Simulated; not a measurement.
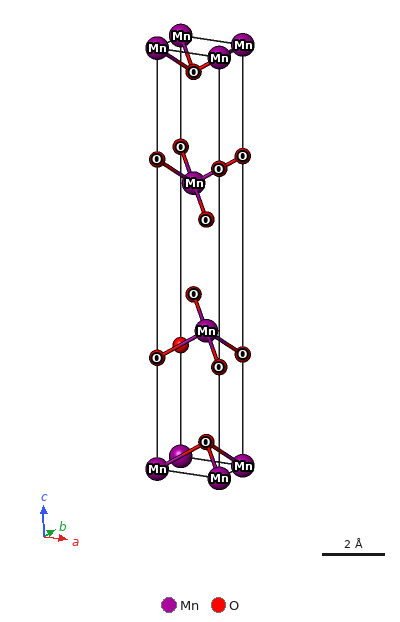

The structure as given in the input (ball-and-stick view of the cell 3 times as large as that of the calculation, set on its symmetry axes, seen slightly off an axis). An atom can appear more than once, as a periodic image. Near neighbours in the periodic cell (some may lie outside the picture): Mn has 6 O at 1.90 Å; O has 3 Mn at 1.90 Å.

MnO2: single-point calculation

The run: single-point calculation of MnO2 (R-3m, 3 atoms in the cell). Method and program: DFT PBE, scalar-relativistic, plane waves, PAW, spin-polarised.

The structure derives from a Materials Project entry. It belongs to a series of runs on one base structure; here: input drawn at random. Figures and captions count atoms from 1; the log counts them from 0 in places.

### Input
```yaml
crystal:
  lattice:
    - [1.4284348394, 0.824707239, 4.5839315268]
    - [-1.4284348394, 0.824707239, 4.5839315268]
    - [0.0, -1.6494144781, 4.5839315268]
  atoms:
    - { symbol: Mn, position: [0.0, 0.0, 0.0], spin: 4.0 }
    - { symbol: O, position: [0.26436449, 0.26436449, 0.26436449] }
    - { symbol: O, position: [0.73563551, 0.73563551, 0.73563551] }
basis:
  ecutwfc: 420
kpoints:
  mp_grid: { grid: [6, 6, 6] }
  band_path: { path: [[0, 0, 0], [0.5, 0, 0], [0.5, 0.5, 0.5]], npoints: 4 }
hamiltonian:
  xc: pbe
scf:
  occupations: { method: gaussian, width: 0.1 }
  lower_state_search: "off"
output:
  forces: true
  stress: true
  eigenvalues: true
  populations: true
magnetization:
  spin_polarized: true
```

Run on 1 thread of Intel Xeon @ 2.50GHz (Skylake/Cascade Lake), 192 GiB of memory available, shared host.

Launch command:
```bash
dft run input.yaml --threads 1 --pin off --max-ram 1331MiB --backend cpu --events-out ev --progress --plain --runs-dir out
```

### The program's output
```
basis.fft_grid_basis auto: the FFT boxes are laid along the combinations [[1, 0, -1], [0, 1, -1], [0, 0, 1]] of the cell's own vectors, 2.857, 2.857 and 4.872 Å long. The dense box has 20×20×36 points. Along the cell's own vectors, as sized, it would have 36×36×36, 3.24 times as many. Of the 12 symmetry operations that the crystal satisfies within crystal.symmetry.tolerance (time reversal apart; of a slab, those that keep its plane) the dense box along the cell's own vectors carries 12, and the one as laid loses 8 of those. basis.fft_grid_basis: typed keeps the cell's own vectors: state it where this run's energies or levels are differenced outside the engine with another run's, or held beside a run that keeps those vectors.
Engine: dft, x86_64-unknown-linux-gnu
Pseudopotentials: kind: paw
Pseudopotential: Mn, paw, valence charge 15, recommended cutoff 420 eV (normal), Mn.paw
Pseudopotential: O, paw, valence charge 6, recommended cutoff 420 eV (normal), O.paw
Functional definition: PBE
  parameter kappa = 0.804
  parameter beta = 0.06672455060314922
  exchange = pbe_x(kappa = kappa, mu = beta*pi^2/3)
  correlation = pbe_c(beta = beta)
Crystal: 3 atoms, lattice volume = 32.400 Å³
Basis set: ecut = 420 eV, 651 PW (Γ), FFT grids on a1−a3, a2−a3, a3, exchange–correlation on 40×40×72 points (8 copies of the dense FFT grid, shifted against one another)
Bands: 20, of which v1, the nominal top of the filled ones, is band 14 counted from 1 (13 counted from 0)
Symmetry: 12 space group operations
Space group: R-3m (ITA 166), of the structure as read, at distance tolerance 3.2e-5 Å
Magnetic group: BNS 166.97 (UNI 1327), of the structure as read, at distance tolerance 3.2e-5 Å
k-points: 32 of 216
Non-local potential: Mn, projectors of the file, l = 0: 3, l = 1: 2, l = 2: 3, l = 3: 1
Non-local potential: O, projectors of the file, l = 0: 2, l = 1: 2, l = 2: 1
PAW form: soft (Blöchl's): semilocal exchange-correlation on the pseudo side does not see the compensation charge
PAW one-centre angular grid: Mn, 590 points (default); XC on 64 Gauss nodes
PAW one-centre angular grid: O, 110 points (default); XC on 64 Gauss nodes
Initial density: superposition of atomic densities (chi_scale 0.1, normalization cell, long waves kept (reshape's long-wave potential 0.12 eV rms))
Starting moments: Σ|m| = 4 μB on 1 of 3 sites
Initial wavefunctions: pseudopotential atomic-orbital guess
Functional: x = pbe(κ = 0.804, μ = 0.2195149727645171), c = pbe(β = 0.06672455060314922)
SCF iter   1: F=—  HF=-5035.842968 eV  |F-HF|=—  |Δ(HF+E_count)|=         —  Δρ=2.26e-1 (↑1.00e-1 ↓2.26e-1)  dr2=3.49e1  dr2_m=1.76e0  M=2.410 μB ∫|m|=2.465 μB  β_m=0.30  ethr=3.10e-3  ⟨swp⟩=5.8  Hψ=5531  notcnv=0
preconditioner: auto → none  [metal: Δε(μ)=0.010 eV  Ē_g=13.707 eV  σ=0.100 eV  W_gap=0.06  n_scr=8 (ndim 8)  ℏωp=28.4 eV  f_vac=0.071  D(μ)=4.33/eV (n_scr^D=60)  sad-step TF]
SCF iter   2: F=—  HF=-5034.252984 eV  |F-HF|=—  |Δ(HF+E_count)|=    1.59e0  Δρ=1.11e-1 (↑1.11e-1 ↓6.01e-2)  dr2=5.41e0  dr2_m=6.44e-1  M=3.000 μB ∫|m|=3.217 μB  β_m=0.30  ethr=3.10e-3  ⟨swp⟩=3.2  Hψ=3305  notcnv=0  defer=94
Mixer restart at iter 2: flushing history
spin-set hold released at iteration 2 (the charge has settled, or the pull on large starting moments outlasts its swing): the magnetisation degrees of freedom join the quasi-Newton model from the next iteration; the mixer history was flushed
SCF iter   3: F=—  HF=-5034.068775 eV  |F-HF|=—  |Δ(HF+E_count)|=   1.84e-1  Δρ=8.40e-2 (↑4.20e-2 ↓8.40e-2)  dr2=5.64e0  dr2_m=2.49e-1  M=2.982 μB ∫|m|=3.064 μB  β_m=0.25  ethr=3.10e-3  ⟨swp⟩=3.5  Hψ=3125  notcnv=0  defer=116
SCF iter   4: F=—  HF=-5033.538475 eV  |F-HF|=—  |Δ(HF+E_count)|=   5.30e-1  Δρ=5.27e-2 (↑5.27e-2 ↓2.34e-2)  dr2=7.71e-1  dr2_m=2.19e-1  M=3.000 μB ∫|m|=3.172 μB  β_m=0.31  ethr=3.10e-3  ⟨swp⟩=3.6  Hψ=2885  notcnv=0  defer=120
SCF iter   5: F=—  HF=-5033.600613 eV  |F-HF|=—  |Δ(HF+E_count)|=   6.21e-2  Δρ=2.16e-2 (↑2.16e-2 ↓9.41e-3)  dr2=6.66e-2  dr2_m=5.49e-2  M=3.000 μB ∫|m|=3.115 μB  β_m=0.46  ethr=2.85e-3  ⟨swp⟩=2.7  Hψ=2233  notcnv=0  defer=120
SCF iter   6: F=—  HF=-5033.672459 eV  |F-HF|=—  |Δ(HF+E_count)|=   7.18e-2  Δρ=7.78e-3 (↑7.78e-3 ↓2.13e-3)  dr2=1.16e-2  dr2_m=6.44e-3  M=3.000 μB ∫|m|=3.059 μB  β_m=0.56  ethr=2.47e-4  ⟨swp⟩=2.2  Hψ=2090  notcnv=0  defer=120
SCF iter   7: F=—  HF=-5033.675280 eV  |F-HF|=—  |Δ(HF+E_count)|=   2.82e-3  Δρ=1.99e-3 (↑1.43e-3 ↓1.99e-3)  dr2=3.21e-4  dr2_m=7.55e-4  M=3.000 μB ∫|m|=3.041 μB  β_m=0.67  ethr=4.29e-5  ⟨swp⟩=2.6  Hψ=2132  notcnv=0  defer=120
SCF iter   8: F=—  HF=-5033.675798 eV  |F-HF|=—  |Δ(HF+E_count)|=   5.17e-4  Δρ=1.59e-3 (↑4.32e-4 ↓1.59e-3)  dr2=1.13e-3  dr2_m=1.50e-4  M=3.000 μB ∫|m|=3.038 μB  β_m=0.83  ethr=1.19e-6  ⟨swp⟩=2.0  Hψ=1738  notcnv=0  defer=120
SCF iter   9: F=—  HF=-5033.675730 eV  |F-HF|=—  |Δ(HF+E_count)|=   6.74e-5  Δρ=2.46e-4 (↑8.38e-5 ↓2.46e-4)  dr2=3.00e-5  dr2_m=3.20e-6  M=3.000 μB ∫|m|=3.036 μB  β_m=0.90  ethr=1.19e-6  ⟨swp⟩=1.5  Hψ=1427  notcnv=0  defer=120
SCF iter  10: F=—  HF=-5033.675727 eV  |F-HF|=—  |Δ(HF+E_count)|=   3.13e-6  Δρ=2.05e-5 (↑1.24e-5 ↓2.05e-5)  dr2=1.71e-7  dr2_m=5.80e-8  M=3.000 μB ∫|m|=3.036 μB  β_m=0.95  ethr=1.11e-7  ⟨swp⟩=1.7  Hψ=1350  notcnv=0  defer=120
iter 11 met the thresholds in force, and the SCF goes on: an eigenvalue changes by 0.80 meV, over its tolerance of 0.50 meV (output.eigenvalues, Limitations)
SCF iter  11: F=-5033.675727 eV  HF=-5033.675727 eV  |F-HF|=3.06e-8  |Δ(HF+E_count)|=   8.75e-9  Δρ=8.19e-6 (↑3.90e-6 ↓8.19e-6)  dr2=3.71e-8  dr2_m=2.42e-9  M=3.000 μB ∫|m|=3.036 μB  β_m=0.92  ethr=3.70e-10  ⟨swp⟩=10.3  Hψ=6258  notcnv=0
iter 12 met the thresholds in force, and the SCF goes on: an eigenvalue changes by 0.13 meV, over its tolerance of 0.06 meV (output.eigenvalues, Limitations)
SCF iter  12: F=-5033.675727 eV  HF=-5033.675727 eV  |F-HF|=9.98e-10  |Δ(HF+E_count)|=   3.87e-9  Δρ=1.17e-6 (↑1.17e-6 ↓8.15e-7)  dr2=1.07e-9  dr2_m=4.80e-11  M=3.000 μB ∫|m|=3.036 μB  β_m=1.00  ethr=1.37e-10  ⟨swp⟩=2.0  Hψ=3726  notcnv=0
Mixer restart at iter 12: flushing history
SCF iter  13: F=-5033.675727 eV  HF=-5033.675727 eV  |F-HF|=3.45e-8  |Δ(HF+E_count)|=   4.71e-9  Δρ=5.30e-6 (↑5.30e-6 ↓5.30e-6)  dr2=3.56e-8  dr2_m=7.01e-11  M=3.000 μB ∫|m|=3.036 μB  ethr=3.97e-12  ⟨swp⟩=1.6  Hψ=3658  notcnv=0
SCF 1 converged in 13 iterations: F = -5033.675727 eV  dr2 = 3.56e-8
  greatest PAW one-centre occupation: 1.000 electrons in one spin orbital (limit 2), on the Mn atom at site 0 (counted from 0), in its partial waves of l = 0
```

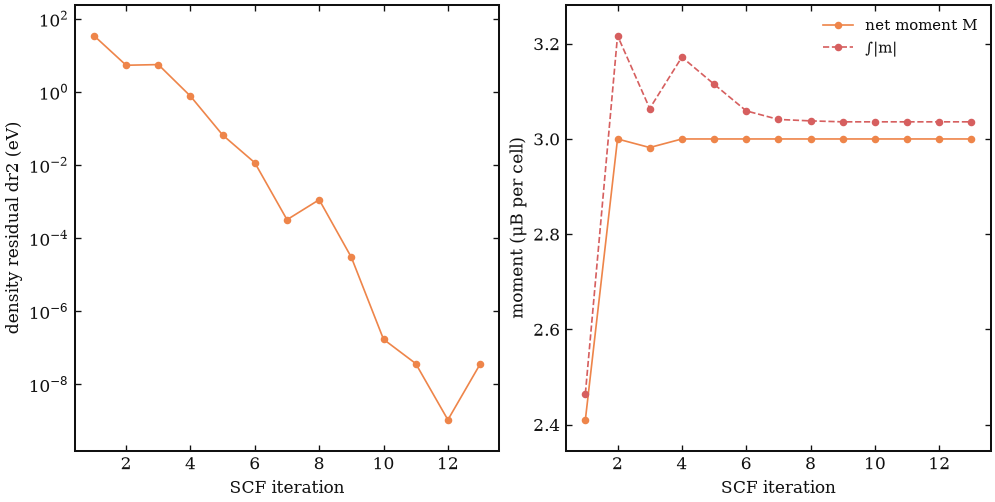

Convergence of the self-consistent field: density residual dr2 and magnetic moment against the SCF iteration. The residual falls unevenly and jumps up by a factor of two or more 2 times on the way down. The net moment goes from 2.4 to 3.0 μB per cell.

```
NSCF: frozen V_eff on 9 k-points
SCF converged after 13 iterations
an eigenvalue changed by more than its tolerance at an iteration that met the thresholds in force, so the SCF went on 2 times, its first undamped step at iteration 12: the last check found none over its tolerance
Magnetization: 3.0000 μB (15.0000 up, 12.0000 down)
Absolute magnetization: 3.0374 μB (∫|ρ↑−ρ↓|, with the PAW one-centre terms)
Spin contamination: 0.0332 ħ² per cell (⟨S²⟩ above its minimum at these occupations)
Per-site moments (μB) at R_I (Å): [(2.491297695430116, 0.7848474296341197), (0.05126617065117775, 0.7848474296341197), (0.05126617065117776, 0.7848474296341199)]
Free energy (F): -5033.675727 eV
Harris-Foulkes:  -5033.675727 eV  (|F-HF|=3.45e-8)
Internal energy: -5033.675727 eV  (E = F + TS)
E sigma→0 (E₀):  -5033.675727 eV
Fermi energy:    8.418339 eV
--- Per-component energies (eV) ---
  E_band       = -359.898805
  E_kinetic    = 649.581583
  E_local      = -3543.759299  (includes V_loc(G=0)·N_el)
  E_nonlocal   = 333.709908
  E_hartree    = 1446.836447
  E_xc         = -260.744738
  E_vxc        = -333.152185  (∫ρ·V_xc dr)
  E_paw        = -1610.806465  (= ΣΔE_a)
  E_vpaw       = -359.965424  (= ΣTr[D̂ρ^β])
  E_aug_tail   = 0.004816  (compensation charges beyond the density's cutoff)
  E_ewald      = -2048.497981
  E_smearing   = -0.000000  (= −TS)
  E_closure    = 0.000000  (closes the sum)
  Σ components = -5033.675727   (vs F -5033.675727, Δ=0.00e0)
--- Forces (eV/Å), atoms counted from 1 ---
  atom   1  Mn    -0.00000000     0.00000000     0.00000000
  atom   2  O      0.00000000     0.00000000    -0.21324162
  atom   3  O      0.00000000    -0.00000000     0.21324162
  max |Σ_I F_I| component: 5.55e-17 eV/Å
--- Stress (GPa, compression-positive) ---
        5.258995       0.000000       0.000000
        0.000000       5.258995       0.000000
        0.000000       0.000000       4.402518
  P = ⅓ Tr σ = 4.9735 GPa (49.735 kbar)
--- Band table (eV; the first three rows and the last of 64) ---
  k-point 0 ↑: bands = ["-73.5887", "-42.2430", "-42.2347", "-42.2347", "-11.6293", "-9.3020", "1.6475", "2.0800", "2.0800", "5.6162", "5.6162", "6.5963", "6.5963", "6.8551", "7.6802", "10.9473", "10.9473", "15.1686", "18.3528", "22.9381"]
  k-point 1 ↑: bands = ["-73.5841", "-42.2759", "-42.2440", "-42.2362", "-11.2817", "-9.4106", "1.9332", "2.1797", "2.3605", "4.4759", "4.9594", "6.4574", "7.0580", "7.1433", "7.7032", "10.2319", "10.7702", "16.3582", "19.5549", "23.0064"]
  k-point 2 ↑: bands = ["-73.5749", "-42.3576", "-42.2625", "-42.2226", "-10.5073", "-9.6326", "1.7076", "2.8213", "2.9988", "3.3751", "4.6422", "6.0583", "6.8446", "6.8564", "7.3524", "9.8484", "10.6850", "18.6441", "21.2466", "22.7722"]
  k-point 31 ↓: bands = ["-70.3888", "-39.1676", "-39.1676", "-39.0002", "-11.3498", "-9.3955", "2.9594", "2.9594", "3.4465", "5.6630", "6.6099", "6.6099", "8.8708", "8.8708", "10.5595", "12.2664", "12.2664", "17.6409", "18.0973", "21.9660"]
--- Löwdin populations: 3 sites ---
  site symbol       q [e]    m [muB]
     0     Mn     13.6413     2.8113
     1      O      6.6231     0.0848
     2      O      6.6231     0.0848
  spilling = 0.004164 (of n_electrons = 27.000000)
```

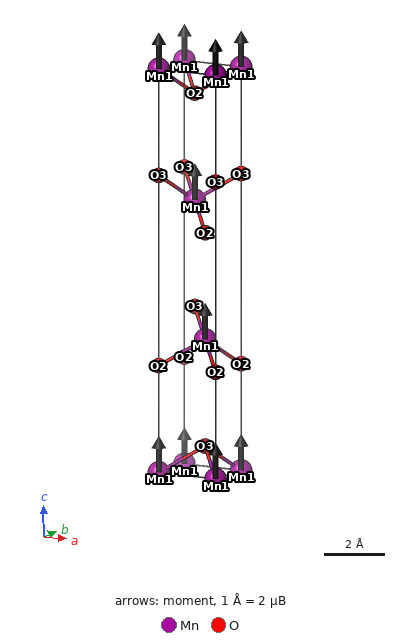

Magnetic moments of the sites as black arrows (ball-and-stick view of the cell 3 times as large as that of the calculation, set on its symmetry axes, seen slightly off an axis; atoms are numbered from 1 in the order of the input); small moments hardly show. The run is collinear, so the axis drawn is arbitrary. Site moments: Mn1 (2.49 μB); O2, O3 (0.05 μB). They are counted near the atoms and needn't add up to the moment of the cell.

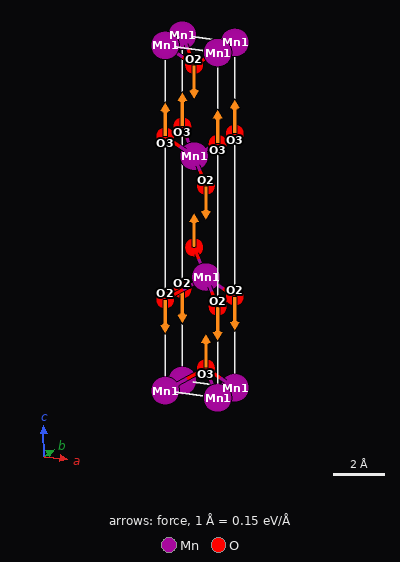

Forces on the atoms as orange arrows (ball-and-stick view of the cell 3 times as large as that of the calculation, set on its symmetry axes, seen slightly off an axis; atoms are numbered from 1 in the order of the input). The largest act on O2, O3 (0.21 eV/Å). The geometry is not a stationary point of this energy.

### Results in brief

- outcome: converged
- space group (tolerance 0.01 Å): R-3m (166)
- electrons treated: 27
- free energy: −5033.6757 eV
- Fermi energy: 8.418 eV
- gap on the k-point mesh: 0.90 eV
- gap on the band path: 0.87 eV
- net moment of the cell: 3.00 μB
- integrated absolute moment: 3.04 μB
- pressure: 4.97 GPa
- largest force (length of the vector): 0.213 eV/Å
- wall time: 5.4 s
- peak memory: 0.35 GiB

### Remarks

Semilocal DFT without U tends to delocalise the d electrons of such compounds and to underestimate the gap.
